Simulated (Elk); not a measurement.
## Magnetic state of Mn3ZnN from several starts: run 1 (ferro +++)

Elk 11.2.3 (patched build); PBE; all-electron APW+lo, Dirac cores, scalar-relativistic bands.

The parallel start comes first: it fits the smallest cell, keeps the most symmetry and shows whether parallel moments form.

Moments are seeded by fields in the spheres (the last three columns under atoms), set against the wanted direction and reduced each loop.

File elk.in:

```
tasks
  0

xctype
  20

rgkmax
  7.0

nempty
  12

swidth
  0.001837

reducebf
  0.5

epsengy
  1e-05

maxscl
  100

lmaxi
  3

spinpol
  .true.

sppath
  './'

avec
  7.37371133829 0.00000000000 0.00000000000
  0.00000000000 7.37371133829 0.00000000000
  0.00000000000 0.00000000000 7.37371133829

atoms
  3
  'Mn.in'
  3
  0.0000000000 0.5000000000 0.5000000000   0.000000 0.000000 -0.175000
  0.5000000000 0.0000000000 0.5000000000   0.000000 0.000000 -0.175000
  0.5000000000 0.5000000000 0.0000000000   0.000000 0.000000 -0.175000
  'Zn.in'
  1
  0.0000000000 0.0000000000 0.0000000000   0.000000 0.000000 0.000000
  'N.in'
  1
  0.5000000000 0.5000000000 0.5000000000   0.000000 0.000000 0.000000

ngridk
  8 8 8
```

Command:

```console
$ OMP_NUM_THREADS=4 elk
```

Q: Predict the moment between the spheres and spin moment in the muffin-tin sphere.

The site moments add up to 6.90 μB, near the cell's 7.16 μB; the rest lies between the atoms. Symmetry leaves 3 kinds of site among the 5 atoms, and equivalent atoms carry values of equal size.

Spin moment in the muffin-tin sphere by atom:

```csv
atom,spin moment in the muffin-tin sphere (μB)
Mn1,2.37
Mn2,2.37
Mn3,2.37
Zn4,-0.10
N5,-0.11
```

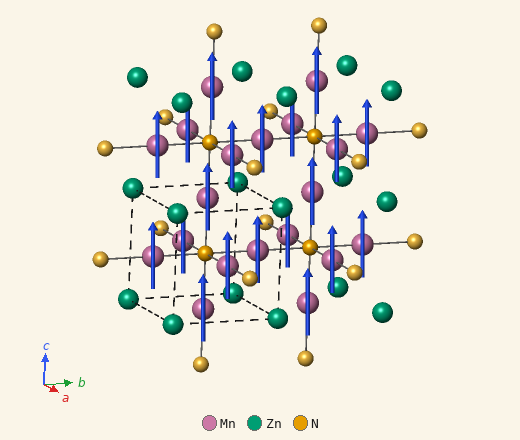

Spin moment in the muffin-tin sphere as arrows, the longest 2.37 μB. Up and down stand for the sign. Arrows give size and sign along the axis of quantisation, drawn up and down the page. 1×2×2 cells are drawn. Some periodic images of atoms are drawn too.

Read from the output:

```yaml
moment_between_the_spheres: 0.2567 μB
magnetization: 7.159 μB
final_state: ferromagnetic
```

The run (Elk, PBE, LAPW, spin-polarised, Mn3ZnN, 5 atoms, k-mesh 8×8×8) took 8.7 min on 4 threads of Arm Neoverse V1, shared host.

[Logs and program files are shortened in this print: banners, set-up blocks, solver, clock and traceback lines can be left out without a mark of their own.]

[Logs are printed without paths, hosts, clocks, repeated set-up lines and the standing remarks that a program may print on its own settings, such as how far it seeks lower states.]

[Hosts, paths, dates, database ids (printed as entryN), source tags and the programs' standing remarks are cut or masked in the printed files.]

[Where a cell is said to come from a database of computed structures, the database is the Materials Project.]
